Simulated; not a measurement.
# Se: density of states by element and shell

Selenium (Se), trigonal, space group P3₁21 (No. 152); a = 4.366 Å and c = 4.954 Å. Computed with LDA (a plane-wave cutoff of 420 eV and 6 × 6 × 6 k-points); the density of states was taken on 12 × 12 × 10 k-points. Zero is the top of the valence band.

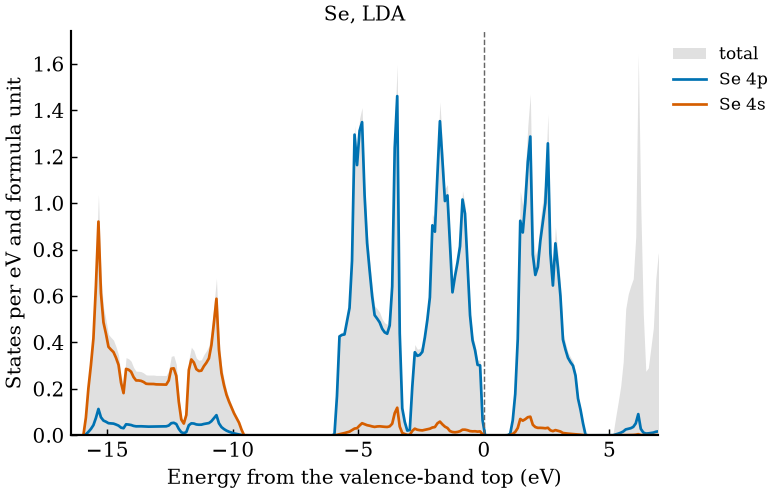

**What are the highest filled states made of?** Nearly all Se 4p (96 %), counted over the uppermost 1 eV.

**Which shell gives the states between −15.9 and −9.7 eV, and how many electrons per formula unit do they hold?** Mostly Se 4s (87 %) with Se 4p (13 %); 2 electrons.

**What are the lowest empty states made of?** Mostly Se 4p (89 %), counted over 1.5 eV from the edge.

LDA as a rule gives too small a gap.

Cost of the run (SCF, bands and DOS, LDA, Se, 3 atoms, k-mesh 6×6×6, cutoff 420 eV, dense mesh 12×12×10): 30 s of wall time on 2 threads of Arm Neoverse V1, shared host.
